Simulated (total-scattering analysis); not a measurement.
# Pair distribution function of amorphous Au₅₀Cu₅₀

The sample is amorphous Au₅₀Cu₅₀ at 300 K, 600 atoms in a periodic box. The method: classical molecular dynamics, EAM universal-3 functions (Foiles, Baskes and Daw, Phys. Rev. B 33, 7983 (1986)). The density is 14.53 g/cm³. All curves are averages over 8.4 ps. How it was made: 600 atoms placed at random at 13.5 g/cm³, melted at 1830 K for 8 ps, cooled at 50 K/ps. So fast a quench leaves no time for crystals.

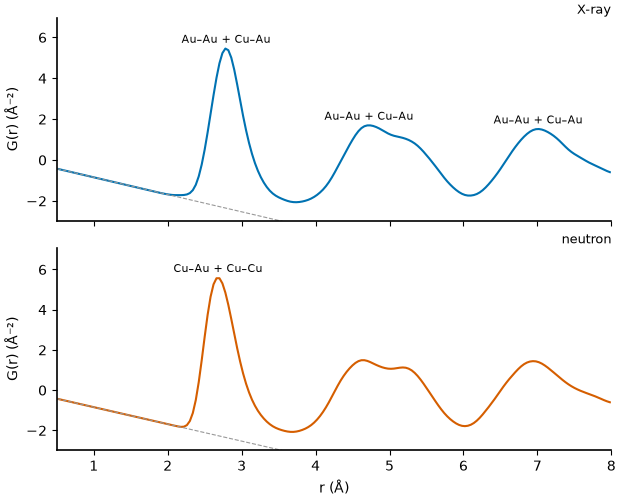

In the X-ray curve the peak at 2.79 Å comes mainly from Au–Au and Cu–Au pairs together, that at 4.72 Å from Au–Au and Cu–Au pairs together and that at 7.01 Å from Au–Au and Cu–Au pairs together. In the neutron curve the peak at 2.68 Å comes mainly from Cu–Au and Cu–Cu pairs together. X-rays bring out Au–Au (54 % of their weight at Q = 0, 26 % for neutrons), neutrons Cu–Cu (24 % against 7 %). At small r no two atoms meet, and G(r) follows −4πρ₀r (dashed) with ρ₀ = 0.0672 atoms per Å³. Measured curves are checked by that slope. The curves include the broadening of a measurement up to Q = 30 Å⁻¹ with a Lorch window.

Unless a measurement is named, the values are calculated.

Cost of the run (LAMMPS, dynamics of 26870 steps in all, CuAu, 600 atoms): 17 s of wall time on 1 thread of Arm Neoverse V2, shared host.
